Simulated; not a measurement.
# HfSO: a trial structure relaxed, part 2 of 3

Aim: relax HfSO from this start, structure listed in a database for this formula (P2_13, No. 198), and see where it ends.

DFT PBE, scalar-relativistic, plane waves, PAW. Earlier steps stand in the parts before.

## (3) A loose first relaxation

The input, input.yaml:

```yaml
crystal:
  lattice:
    - [5.65965741, 0.0, 0.0]
    - [0.0, 5.65965741, 0.0]
    - [0.0, 0.0, 5.65965741]
  atoms:
    - { symbol: Hf, position: [0.67952673, 0.82047327, 0.17952673] }
    - { symbol: Hf, position: [0.82047327, 0.17952673, 0.67952673] }
    - { symbol: Hf, position: [0.17952673, 0.67952673, 0.82047327] }
    - { symbol: Hf, position: [0.32047327, 0.32047327, 0.32047327] }
    - { symbol: S, position: [0.91839036, 0.41839036, 0.08160964] }
    - { symbol: S, position: [0.08160964, 0.91839036, 0.41839036] }
    - { symbol: S, position: [0.41839036, 0.08160964, 0.91839036] }
    - { symbol: S, position: [0.58160964, 0.58160964, 0.58160964] }
    - { symbol: O, position: [0.40488942, 0.59511058, 0.09511058] }
    - { symbol: O, position: [0.59511058, 0.09511058, 0.40488942] }
    - { symbol: O, position: [0.90488942, 0.90488942, 0.90488942] }
    - { symbol: O, position: [0.09511058, 0.40488942, 0.59511058] }
basis:
  ecutwfc: 420
kpoints:
  mp_grid: { grid: [4, 4, 4] }
hamiltonian:
  xc: pbe
scf:
  occupations: { method: gaussian, width: 0.1 }
  lower_state_search: "off"
output:
  forces: true
  stress: true
  eigenvalues: true
relax:
  adjacent_minimum: "off"
  f_tol: 0.04
  max_steps: 70
  cell: { stress_tol: 0.4 }
```

Launch:

```console
$ dft run input.yaml --threads 1 --pin off --max-ram 2560MiB --backend cpu --events-out ev --progress --plain --runs-dir out
```

The program printed:

```text
Warning: RAYON_NUM_THREADS=1 ignored (pool sized by the plan → 1); use --threads N
Engine: dft, aarch64-unknown-linux-gnu
Pseudopotentials: kind: paw
Pseudopotential: Hf, paw, valence charge 26, recommended cutoff 420 eV (normal), Hf.paw
Pseudopotential: S, paw, valence charge 6, recommended cutoff 420 eV (normal), S.paw
Pseudopotential: O, paw, valence charge 6, recommended cutoff 420 eV (normal), O.paw
Functional definition: PBE
  parameter kappa = 0.804
  parameter beta = 0.06672455060314922
  exchange = pbe_x(kappa = kappa, mu = beta*pi^2/3)
  correlation = pbe_c(beta = beta)
Crystal: 12 atoms, lattice volume = 181.289 Å³
Basis set: ecut = 420 eV, 3575 PW (Γ), exchange–correlation on 80×80×80 points (8 copies of the dense FFT grid, shifted against one another)
Bands: 92, of which v1, the nominal top of the filled ones, is band 76 counted from 1 (75 counted from 0)
Symmetry: 12 space group operations
Space group: P213 (ITA 198), of the structure as read, at distance tolerance 5.7e-5 Å
k-points: 11 of 64 (time reversal used)
Non-local potential: Hf, projectors of the file, l = 0: 3, l = 1: 2, l = 2: 2, l = 3: 3
Non-local potential: S, projectors of the file, l = 0: 2, l = 1: 2, l = 2: 2
Non-local potential: O, projectors of the file, l = 0: 2, l = 1: 2, l = 2: 1
PAW form: soft (Blöchl's): semilocal exchange-correlation on the pseudo side does not see the compensation charge
PAW one-centre angular grid: Hf, 590 points (default); XC on 64 Gauss nodes
PAW one-centre angular grid: S, 110 points (default); XC on 64 Gauss nodes
PAW one-centre angular grid: O, 110 points (default); XC on 64 Gauss nodes
Initial density: superposition of atomic densities (neutral atoms: chi_scale 0, normalization atom), corrected by the library's trained network
Initial wavefunctions: pseudopotential atomic-orbital guess
Functional: x = pbe(κ = 0.804, μ = 0.2195149727645171), c = pbe(β = 0.06672455060314922)
SCF iter   1: F=—  HF=-68783.631050 eV  |F-HF|=—  |Δ(HF+E_count)|=         —  Δρ=3.30e-3  dr2=1.18e-2  ethr=1.77e-3  ⟨swp⟩=5.8  Hψ=3451  notcnv=0
preconditioner: auto → Resta (q_TF=auto, 2.649 Å⁻¹)  ε∞=4.9  [insulator: Δε(μ)=3.037 eV  Ē_g=16.849 eV  σ=0.100 eV  W_gap=1.00  n_scr=56 (ndim 8)  ℏωp=33.1 eV  f_vac=0.000  D(μ)=0.00/eV (n_scr^D=0)  ε∞_Penn≈4.9]
SCF iter   2: F=—  HF=-68783.634376 eV  |F-HF|=—  |Δ(HF+E_count)|=   3.33e-3  Δρ=1.69e-3  dr2=2.27e-3  ethr=7.74e-6  ⟨swp⟩=2.0  Hψ=1826  notcnv=0
SCF iter   3: F=—  HF=-68783.636478 eV  |F-HF|=—  |Δ(HF+E_count)|=   2.10e-3  Δρ=8.06e-4  dr2=5.39e-4  ethr=1.50e-6  ⟨swp⟩=2.0  Hψ=1554  notcnv=0
SCF iter   4: F=—  HF=-68783.637088 eV  |F-HF|=—  |Δ(HF+E_count)|=   6.10e-4  Δρ=1.54e-4  dr2=2.05e-5  ethr=3.55e-7  ⟨swp⟩=2.0  Hψ=1554  notcnv=0
SCF iter   5: F=—  HF=-68783.637002 eV  |F-HF|=—  |Δ(HF+E_count)|=   8.58e-5  Δρ=5.91e-5  dr2=3.87e-6  ethr=1.35e-8  ⟨swp⟩=2.0  Hψ=1730  notcnv=0
SCF iter   6: F=—  HF=-68783.637003 eV  |F-HF|=—  |Δ(HF+E_count)|=   8.29e-7  Δρ=2.01e-5  dr2=4.61e-7  ethr=2.55e-9  ⟨swp⟩=2.0  Hψ=1730  notcnv=0
SCF iter   7: F=-68783.637004 eV  HF=-68783.637004 eV  |F-HF|=4.75e-8  |Δ(HF+E_count)|=   4.02e-7  Δρ=5.77e-6  dr2=4.82e-8  ethr=6.58e-11  ⟨swp⟩=8.8  Hψ=4627  notcnv=0
SCF 1 converged in 7 iterations: F = -68783.637004 eV  dr2 = 4.82e-8
relax step   1: F+E_penalty+E_count = -68783.63700362 eV  Δ(F+E_penalty+E_count) = +0.000e0 eV  max|allowed force component| = 9.314e-2 eV/Å  Δτ_max = 0.0000 Å  P = +4.736 GPa  Ω = 181.289 Å³  (7 SCF iters, dr2 threshold 1.00e-7 eV, accepted)
Crystal: 12 atoms, lattice volume = 188.964 Å³
Basis set: ecut = 420 eV, 3743 PW (Γ), exchange–correlation on 80×80×80 points (8 copies of the dense FFT grid, shifted against one another)
Initial density: handed on by an earlier stage of this run
Initial wavefunctions: those handed on with the density
iter 1 solved again at ethr=2.38e-5 eV; its pass at ethr=3.10e-3 eV (dr2=3.62e-2 eV) is discarded
SCF iter   1: F=—  HF=-68783.687744 eV  |F-HF|=—  |Δ(HF+E_count)|=         —  Δρ=3.88e-3  dr2=3.57e-2  ethr=2.38e-5  ⟨swp⟩=1.0  Hψ=4434  notcnv=0
preconditioner: auto → Resta (q_TF=auto, 2.631 Å⁻¹)  ε∞=4.8  [insulator: Δε(μ)=3.057 eV  Ē_g=16.713 eV  σ=0.100 eV  W_gap=1.00  n_scr=56 (ndim 8)  ℏωp=32.4 eV  f_vac=0.002  D(μ)=0.00/eV (n_scr^D=0)  ε∞_Penn≈4.8]
SCF iter   2: F=—  HF=-68783.679133 eV  |F-HF|=—  |Δ(HF+E_count)|=   8.61e-3  Δρ=1.95e-3  dr2=1.04e-2  ethr=2.35e-5  ⟨swp⟩=2.3  Hψ=1304  notcnv=0
SCF iter   3: F=—  HF=-68783.676420 eV  |F-HF|=—  |Δ(HF+E_count)|=   2.71e-3  Δρ=9.89e-4  dr2=1.80e-3  ethr=6.83e-6  ⟨swp⟩=2.3  Hψ=1660  notcnv=0
SCF iter   4: F=—  HF=-68783.675935 eV  |F-HF|=—  |Δ(HF+E_count)|=   4.85e-4  Δρ=2.88e-4  dr2=1.52e-4  ethr=1.18e-6  ⟨swp⟩=2.0  Hψ=1768  notcnv=0
SCF iter   5: F=—  HF=-68783.675947 eV  |F-HF|=—  |Δ(HF+E_count)|=   1.21e-5  Δρ=7.92e-5  dr2=1.11e-5  ethr=1.00e-7  ⟨swp⟩=2.0  Hψ=1688  notcnv=0
SCF iter   6: F=—  HF=-68783.675951 eV  |F-HF|=—  |Δ(HF+E_count)|=   4.58e-6  Δρ=8.21e-5  dr2=1.11e-5  ethr=7.31e-9  ⟨swp⟩=2.0  Hψ=1848  notcnv=0
SCF iter   7: F=-68783.675948 eV  HF=-68783.675948 eV  |F-HF|=2.08e-7  |Δ(HF+E_count)|=   3.58e-6  Δρ=1.13e-5  dr2=1.98e-7  ethr=7.89e-10  ⟨swp⟩=4.0  Hψ=4539  notcnv=0
SCF 2 converged in 7 iterations: F = -68783.675948 eV  dr2 = 1.98e-7
relax step   2: F+E_penalty+E_count = -68783.67594806 eV  Δ(F+E_penalty+E_count) = -3.894e-2 eV  max|allowed force component| = 6.414e-2 eV/Å  Δτ_max = 0.0093 Å  P = -2.067 GPa  Ω = 188.964 Å³  energy of the carried Pulay correction = -1.442e-2 eV  (7 SCF iters, dr2 threshold 1.20e-6 eV, accepted)
Crystal: 12 atoms, lattice volume = 186.602 Å³
iter 1 solved again at ethr=4.44e-6 eV; its pass at ethr=3.10e-3 eV (dr2=6.75e-3 eV) is discarded
SCF iter   1: F=—  HF=-68783.701578 eV  |F-HF|=—  |Δ(HF+E_count)|=         —  Δρ=1.95e-3  dr2=5.36e-3  ethr=4.44e-6  ⟨swp⟩=2.0  Hψ=4413  notcnv=0
preconditioner: auto → Resta (q_TF=auto, 2.637 Å⁻¹)  ε∞=4.8  [insulator: Δε(μ)=3.011 eV  Ē_g=16.766 eV  σ=0.100 eV  W_gap=1.00  n_scr=56 (ndim 8)  ℏωp=32.6 eV  f_vac=0.000  D(μ)=0.00/eV (n_scr^D=0)  ε∞_Penn≈4.8]
SCF iter   2: F=—  HF=-68783.700354 eV  |F-HF|=—  |Δ(HF+E_count)|=   1.22e-3  Δρ=1.03e-3  dr2=1.47e-3  ethr=3.52e-6  ⟨swp⟩=1.8  Hψ=1417  notcnv=0
SCF iter   3: F=—  HF=-68783.700024 eV  |F-HF|=—  |Δ(HF+E_count)|=   3.30e-4  Δρ=2.38e-4  dr2=1.34e-4  ethr=9.65e-7  ⟨swp⟩=2.0  Hψ=1628  notcnv=0
SCF iter   4: F=—  HF=-68783.699994 eV  |F-HF|=—  |Δ(HF+E_count)|=   2.99e-5  Δρ=1.12e-4  dr2=2.60e-5  ethr=8.84e-8  ⟨swp⟩=2.0  Hψ=1848  notcnv=0
SCF iter   5: F=—  HF=-68783.700000 eV  |F-HF|=—  |Δ(HF+E_count)|=   6.07e-6  Δρ=4.74e-5  dr2=3.27e-6  ethr=1.71e-8  ⟨swp⟩=2.0  Hψ=1671  notcnv=0
SCF iter   6: F=-68783.700001 eV  HF=-68783.700001 eV  |F-HF|=6.78e-7  |Δ(HF+E_count)|=   1.16e-6  Δρ=2.58e-5  dr2=1.05e-6  ethr=7.89e-10  ⟨swp⟩=5.6  Hψ=4066  notcnv=0
SCF 3 converged in 6 iterations: F = -68783.700001 eV  dr2 = 1.05e-6
relax step   3: F+E_penalty+E_count = -68783.70000069 eV  Δ(F+E_penalty+E_count) = -2.405e-2 eV  max|allowed force component| = 1.963e-2 eV/Å  Δτ_max = 0.0109 Å  P = -0.051 GPa  Ω = 186.602 Å³  energy of the carried Pulay correction = -1.005e-2 eV  (6 SCF iters, dr2 threshold 1.20e-6 eV, accepted)
Initial wavefunctions: pseudopotential atomic-orbital guess (no wavefunctions were taken with the density)
iter 1 solved again at ethr=2.71e-7 eV; its pass at ethr=3.10e-3 eV (dr2=4.11e-4 eV) is discarded
SCF iter   1: F=—  HF=-68783.710916 eV  |F-HF|=—  |Δ(HF+E_count)|=         —  Δρ=2.00e-4  dr2=1.28e-5  ethr=2.71e-7  ⟨swp⟩=3.0  Hψ=5998  notcnv=0
preconditioner: auto → Resta (q_TF=auto, 2.637 Å⁻¹)  ε∞=4.8  [insulator: Δε(μ)=3.025 eV  Ē_g=16.762 eV  σ=0.100 eV  W_gap=1.00  n_scr=56 (ndim 8)  ℏωp=32.6 eV  f_vac=0.000  D(μ)=0.00/eV (n_scr^D=0)  ε∞_Penn≈4.8]
SCF iter   2: F=—  HF=-68783.711056 eV  |F-HF|=—  |Δ(HF+E_count)|=   1.40e-4  Δρ=9.58e-5  dr2=4.42e-6  ethr=8.45e-9  ⟨swp⟩=2.0  Hψ=1749  notcnv=0
SCF iter   3: F=—  HF=-68783.711077 eV  |F-HF|=—  |Δ(HF+E_count)|=   2.12e-5  Δρ=5.00e-5  dr2=5.51e-7  ethr=2.90e-9  ⟨swp⟩=3.0  Hψ=1884  notcnv=0
SCF iter   4: F=—  HF=-68783.711085 eV  |F-HF|=—  |Δ(HF+E_count)|=   7.80e-6  Δρ=5.03e-6  dr2=1.72e-8  ethr=3.63e-10  ⟨swp⟩=2.0  Hψ=1670  notcnv=0
SCF iter   5: F=-68783.711085 eV  HF=-68783.711085 eV  |F-HF|=5.76e-9  |Δ(HF+E_count)|=   1.39e-8  Δρ=1.81e-6  dr2=3.76e-9  ethr=5.05e-12  ⟨swp⟩=4.9  Hψ=3838  notcnv=0
SCF 4 converged in 5 iterations: F = -68783.711085 eV  dr2 = 3.76e-9
relax step   4: F+E_penalty+E_count = -68783.71108531 eV  Δ(F+E_penalty+E_count) = -1.108e-2 eV  max|allowed force component| = 2.004e-2 eV/Å  Δτ_max = 0.0000 Å  P = +0.052 GPa  Ω = 186.602 Å³  stress off target by 5.20e-2 GPa  SCF on the basis re-selected at this cell (its energy is not comparable with the rows above)  (5 SCF iters)
basis re-selected at this cell: Δ(F+E_penalty+E_count) = -1.108e-2 eV, ΔP = +0.103 GPa vs the last step (what re-selecting the basis moved, of the pressure what is left beyond the Pulay correction that the steps carried, after the strain that the cell walked since its last selection, with what the two solves' SCF thresholds leave and, on support functions, any second-order correction that the steps lacked; it is no measure of the basis error at this ecutwfc). This SCF's stress stands 5.20e-2 GPa from its target on what of the cell is left free (relax.cell.stress_tol is 4.00e-1 GPa) and its largest allowed force component is 2.00e-2 eV/Å (relax.f_tol is 4.00e-2 eV/Å): within both
SCF converged after 5 iterations
Free energy (F): -68783.711085 eV
Harris-Foulkes:  -68783.711085 eV  (|F-HF|=5.76e-9)
Internal energy: -68783.711085 eV  (E = F + TS)
E sigma→0 (E₀):  -68783.711085 eV
Fermi energy:    14.003332 eV
--- Per-component energies (eV) ---
  E_band       = -338.022664
  E_kinetic    = 2809.507015
  E_local      = -27203.193887  (includes V_loc(G=0)·N_el)
  E_nonlocal   = -4668.879993
  E_hartree    = 12486.527539
  E_xc         = -1883.471380
  E_vxc        = -1791.064840  (∫ρ·V_xc dr)
  E_paw        = -30739.267214  (= ΣΔE_a)
  E_vpaw       = 5542.543291  (= ΣTr[D̂ρ^β])
  E_aug_tail   = 0.009942  (compensation charges beyond the density's cutoff)
  E_ewald      = -19584.943108
  E_smearing   = -0.000000  (= −TS)
  E_closure    = -0.000000  (closes the sum)
  Σ components = -68783.711085   (vs F -68783.711085, Δ=0.00e0)
--- Forces (eV/Å), atoms counted from 1 ---
  atom   1  Hf     0.02003861    -0.02003861     0.02003861
  atom   2  Hf    -0.02003861     0.02003861     0.02003861
  atom   3  Hf     0.02003861     0.02003861    -0.02003861
  atom   4  Hf    -0.02003861    -0.02003861    -0.02003861
  atom   5  S     -0.01224052    -0.01224052     0.01224052
  atom   6  S      0.01224052    -0.01224052    -0.01224052
  atom   7  S     -0.01224052     0.01224052    -0.01224052
  atom   8  S      0.01224052     0.01224052     0.01224052
  atom   9  O      0.00576868    -0.00576868    -0.00576868
  atom  10  O     -0.00576868    -0.00576868     0.00576868
  atom  11  O      0.00576868     0.00576868     0.00576868
  atom  12  O     -0.00576868     0.00576868    -0.00576868
  max |Σ_I F_I| component: 5.90e-17 eV/Å
--- Stress (GPa, compression-positive) ---
        0.052016      -0.000000      -0.000000
       -0.000000       0.052016       0.000000
       -0.000000       0.000000       0.052016
  P = ⅓ Tr σ = 0.0520 GPa (0.520 kbar)
--- Band table (eV; the first three rows and the last of 11) ---
  k-point 0: bands = ["-49.1426", "-49.1338", "-49.1338", "-49.1338", "-18.0147", "-18.0147", "-18.0147", "-17.8279", "-17.8279", "-17.8279", "-17.8138", "-17.8138", "-17.7511", "-17.7460", "-17.7460", "-17.7460", "-5.7377", "-5.0047", "-5.0047", "-5.0047", "0.4320", "0.8811", "0.8811", "0.8811", "0.9206", "0.9206", "0.9206", "0.9323", "0.9323", "0.9418", "0.9418", "0.9418", "0.9434", "0.9482", "0.9482", "0.9540", "0.9540", "0.9540", "0.9555", "0.9555", "0.9555", "0.9591", "0.9633", "0.9633", "0.9633", "0.9812", "0.9812", "0.9812", "1.2476", "1.5150", "1.5150", "1.5150", "6.8102", "6.8102", "6.8102", "7.5262", "7.5262", "7.5262", "8.4021", "8.4021", "8.9220", "8.9220", "8.9220", "9.9053", "10.6570", "10.6570", "10.6570", "10.8220", "10.8220", "10.8220", "10.9091", "10.9091", "11.8751", "12.4921", "12.4921", "12.4921", "16.2137", "16.2137", "16.3009", "16.3009", "16.3009", "16.6868", "16.6868", "16.6868", "17.0561", "17.0561", "17.0561", "17.7774", "17.7774", "17.7774", "17.9061", "18.5645"]
  k-point 1: bands = ["-49.1416", "-49.1361", "-49.1335", "-49.1328", "-18.0392", "-18.0233", "-17.9622", "-17.8500", "-17.8478", "-17.8163", "-17.8051", "-17.8010", "-17.7665", "-17.7497", "-17.7472", "-17.7374", "-5.6482", "-5.1851", "-4.9815", "-4.9258", "0.5011", "0.8540", "0.8802", "0.8821", "0.9204", "0.9211", "0.9292", "0.9326", "0.9336", "0.9382", "0.9415", "0.9415", "0.9451", "0.9482", "0.9489", "0.9509", "0.9521", "0.9539", "0.9556", "0.9561", "0.9566", "0.9606", "0.9634", "0.9651", "0.9663", "0.9727", "0.9783", "0.9922", "1.2120", "1.3026", "1.5283", "1.5566", "6.8715", "7.0406", "7.2017", "7.5696", "7.6780", "7.8222", "8.1893", "8.3272", "8.6395", "8.6950", "9.0117", "9.7380", "10.2867", "10.3567", "10.4756", "10.8765", "10.9570", "11.0246", "11.2317", "11.2965", "11.6920", "11.9839", "12.2557", "12.3684", "16.0544", "16.1544", "16.1931", "16.2243", "16.5439", "16.5614", "16.8088", "16.8453", "16.9847", "17.1090", "17.1540", "17.6970", "17.9245", "18.1517", "18.5485", "19.0826"]
  k-point 2: bands = ["-49.1391", "-49.1391", "-49.1329", "-49.1329", "-18.0379", "-18.0379", "-17.8964", "-17.8964", "-17.8443", "-17.8443", "-17.7928", "-17.7928", "-17.7592", "-17.7592", "-17.7430", "-17.7430", "-5.4289", "-5.4289", "-4.9360", "-4.9360", "0.6999", "0.6999", "0.8789", "0.8789", "0.9231", "0.9231", "0.9345", "0.9345", "0.9358", "0.9358", "0.9395", "0.9395", "0.9475", "0.9475", "0.9489", "0.9489", "0.9519", "0.9519", "0.9573", "0.9573", "0.9610", "0.9610", "0.9670", "0.9670", "0.9709", "0.9709", "0.9741", "0.9741", "1.1663", "1.1663", "1.5486", "1.5486", "7.1106", "7.1106", "7.7561", "7.7561", "7.8610", "7.8610", "8.1018", "8.1018", "8.5992", "8.5992", "9.1659", "9.1659", "10.0971", "10.0971", "10.5552", "10.5552", "11.1135", "11.1135", "11.2827", "11.2827", "11.8491", "11.8491", "12.0986", "12.0986", "16.0789", "16.0789", "16.1118", "16.1118", "16.5607", "16.5607", "16.9096", "16.9096", "17.0674", "17.0674", "17.4917", "17.4917", "18.4120", "18.4120", "18.9245", "18.9245"]
  k-point 10: bands = ["-49.1360", "-49.1360", "-49.1360", "-49.1360", "-17.9908", "-17.9908", "-17.9908", "-17.9908", "-17.7787", "-17.7787", "-17.7787", "-17.7787", "-17.7681", "-17.7681", "-17.7681", "-17.7681", "-5.1804", "-5.1804", "-5.1804", "-5.1804", "0.8389", "0.8389", "0.8389", "0.8389", "0.9303", "0.9303", "0.9303", "0.9303", "0.9337", "0.9337", "0.9337", "0.9337", "0.9501", "0.9501", "0.9501", "0.9501", "0.9532", "0.9532", "0.9532", "0.9532", "0.9621", "0.9621", "0.9621", "0.9621", "0.9892", "0.9892", "0.9892", "0.9892", "1.2481", "1.2481", "1.2481", "1.2481", "7.6050", "7.6050", "7.6050", "7.6050", "7.9878", "7.9878", "7.9878", "7.9878", "9.1018", "9.1018", "9.1018", "9.1018", "10.1214", "10.1214", "10.1214", "10.1214", "11.1573", "11.1573", "11.1573", "11.1573", "11.8207", "11.8207", "11.8207", "11.8207", "15.5167", "15.5167", "15.5167", "15.5167", "16.6355", "16.6355", "16.6355", "16.6355", "17.2012", "17.2012", "17.2012", "17.2012", "18.4757", "18.4757", "18.4757", "18.4757"]
--- Relaxed structure (3 steps of the walk, 3 accepted, 1 SCFs on fresh bases) ---
  F+E_penalty+E_count = -68783.71108531 eV   max|allowed force component| = 2.004e-2 eV/Å   (the final SCF, on the basis selected at the relaxed cell)
  cell:  # Å, volume = 186.6023 Å³
    - [5.7144222286405295, 1.2839532962581571e-33, -1.6691392851356043e-33]
    - [3.370377402677663e-33, 5.7144222286405295, -1.2839532962581572e-34]
    - [-1.6691392851356043e-33, -1.2839532962581572e-34, 5.7144222286405295]
  atoms:
    - { symbol: Hf, position: [0.6796858176372188, 0.8203141823627813, 0.17968581763721886] }
    - { symbol: Hf, position: [0.8203141823627813, 0.17968581763721886, 0.6796858176372188] }
    - { symbol: Hf, position: [0.17968581763721886, 0.6796858176372188, 0.8203141823627813] }
    - { symbol: Hf, position: [0.3203141823627812, 0.3203141823627812, 0.3203141823627812] }
    - { symbol: S, position: [0.9194994616410387, 0.41949946164103863, 0.08050053835896143] }
    - { symbol: S, position: [0.08050053835896143, 0.9194994616410387, 0.41949946164103863] }
    - { symbol: S, position: [0.41949946164103863, 0.08050053835896143, 0.9194994616410387] }
    - { symbol: S, position: [0.5805005383589615, 0.5805005383589615, 0.5805005383589615] }
    - { symbol: O, position: [0.4049978234541055, 0.5950021765458945, 0.09500217654589453] }
    - { symbol: O, position: [0.5950021765458945, 0.09500217654589453, 0.4049978234541055] }
    - { symbol: O, position: [0.9049978234541055, 0.9049978234541055, 0.9049978234541055] }
    - { symbol: O, position: [0.09500217654589453, 0.4049978234541055, 0.5950021765458945] }
```

It took 68 s on 1 thread of Arm Neoverse V2, shared host; peak memory 0.48 GiB.

Relaxation path:

| step | energy from step 1 (eV/cell) | largest force component (eV/Å) | pressure (GPa) | volume (Å³) |
| --- | --- | --- | --- | --- |
| 1 | 0.0000 | 0.0931 | 4.74 | 181.29 |
| 2 | -0.0389 | 0.0641 | -2.07 | 188.96 |
| 3 | -0.0630 | 0.0196 | -0.05 | 186.60 |
| 4 | -0.0741 | 0.0200 | 0.05 | 186.60 |

Step 1 is the start. Step 4 repeats the geometry before it on a plane-wave basis chosen anew for that cell, so its energy need not be comparable with the rows above.

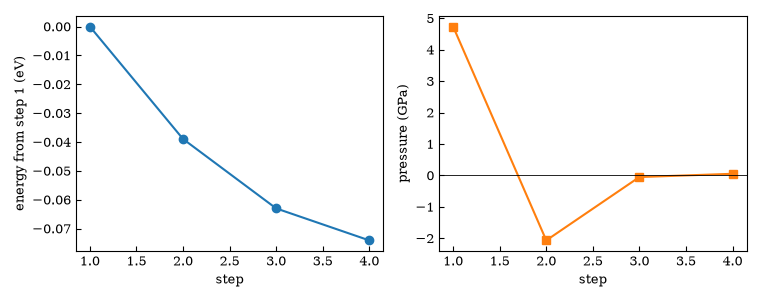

Energy and pressure along the relaxation.

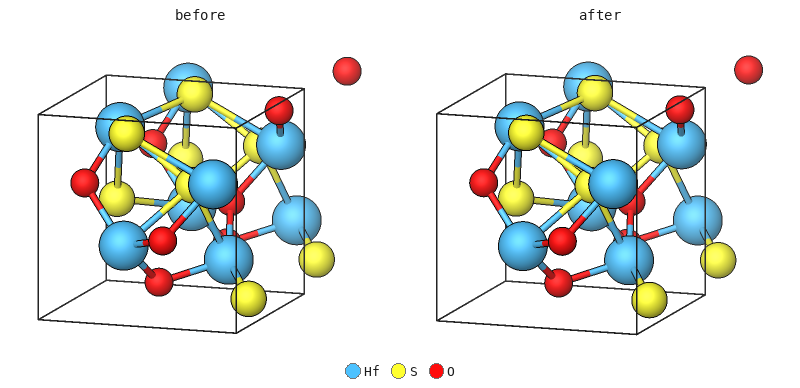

Before and after, at one scale. The change is too small to see at this scale.

|  | before | after | change |
| --- | --- | --- | --- |
| a (Å) | 5.660 | 5.714 | +1.0 % |
| b (Å) | 5.660 | 5.714 | +1.0 % |
| c (Å) | 5.660 | 5.714 | +1.0 % |
| volume (Å³/atom) | 15.11 | 15.55 | +2.9 % |
| shortest distance (Å) | 2.067 | 2.087 | +1.0 % |
| space group (0.01 Å) | P2_13 | P2_13 | same |

The run keeps the 12 symmetry operations of the start, so it could not have lowered the symmetry.

(Continued in part 3 of 3.)
